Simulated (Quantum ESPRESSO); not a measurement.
# VAu4: energy over the lowest, antiferro q=(0,0,1/2) +- against volume, fitted and tested on a withheld row

System: VAu4, 1 V and 4 Au in the cell, space group I4/m. From the study “VAu4: magnetism against volume”.

Method: PBE; plane waves with GBRV 1.5 PBE potentials (Quantum ESPRESSO 7.5). Settings shared by all rows: cutoff 544.23 eV, fermi-dirac occupations, smearing width 0.05 eV.

Computed values, one withheld:

```
volume (factor)  energy over the lowest, antiferro q=(0,0,1/2) +- (meV an atom)
           0.92                                                           79.81
           0.96                                                           23.12
              1                                                            0.00
           1.04                                                               ?
           1.08                                                           25.19
```

Q: What energy over the lowest, antiferro q=(0,0,1/2) +- should the row at volume = 1.04 factor hold? Fit a suitable law to the other rows.

**Law.** Energy against volume follows the Birch–Murnaghan form, which is a polynomial in the Eulerian strain: second order (which fixes B′ at 4), a parabola in t = (V/1)^(−2/3) − 1. In symbols, E = c0 + c1 t + c2 t², with energy over the lowest, antiferro q=(0,0,1/2) +- in meV an atom.

**Fit.** Least squares on 4 rows gives c0 = -0.41993, c1 = 379.523 and c2 = 17858.8.

```
volume (factor)          t  computed     fit  computed − fit
           0.92   0.057162     79.81  79.627           0.183
           0.96   0.027588     23.12  23.643          -0.523
              1          0      0.00  -0.420           0.420
           1.08  -0.050013     25.19  25.270          -0.080
```

The slope vanishes at t = -0.01063, so the minimum lies at V = 1 × (1 + t)^(−3/2) = 1.016. That is the minimum of this magnetic state alone.

Shape and fractional positions are held, so this modulus can lie above that of a cell free to relax.

**Prediction.** At volume = 1.04 factor, t = -0.025808, so the law predicts 1.680 meV an atom. The computed value is 2.69 meV an atom, 1.010 above the prediction. The row lies between fitted rows, so this is an interpolation.

So the prediction fails: the law follows the fitted rows but not this one.

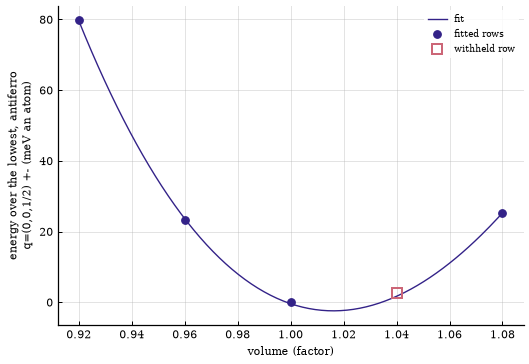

The rows, the fitted law and the withheld row.

Wall times in the study that this comes from, which may hold more runs than are used here (Quantum ESPRESSO's pw.x, SCF, VAu4, cutoff 544.2 eV), all on 4 MPI ranks of Arm Neoverse V1, shared host:

| level | atoms | k-mesh | runs | wall time |
| --- | --- | --- | --- | --- |
| PBE, spin-polarised | 5 | 8×8×8 | 5 | 2.2 to 2.6 min each |
| PBE, spin-polarised | 10 | 8×8×4 | 5 | 12 to 14 min each |
| PBE | 5 | 8×8×8 | 5 | 60 to 78 s each |

[Logs and program files are shortened in this print: banners, set-up blocks, solver, clock and traceback lines can be left out without a mark of their own.]

[Logs are printed without paths, hosts, clocks, repeated set-up lines and the standing remarks that a program may print on its own settings, such as how far it seeks lower states.]

[Hosts, paths, dates, database ids (printed as entryN), source tags and the programs' standing remarks are cut or masked in the printed files.]

[Where a cell is said to come from a database of computed structures, the database is the Materials Project.]
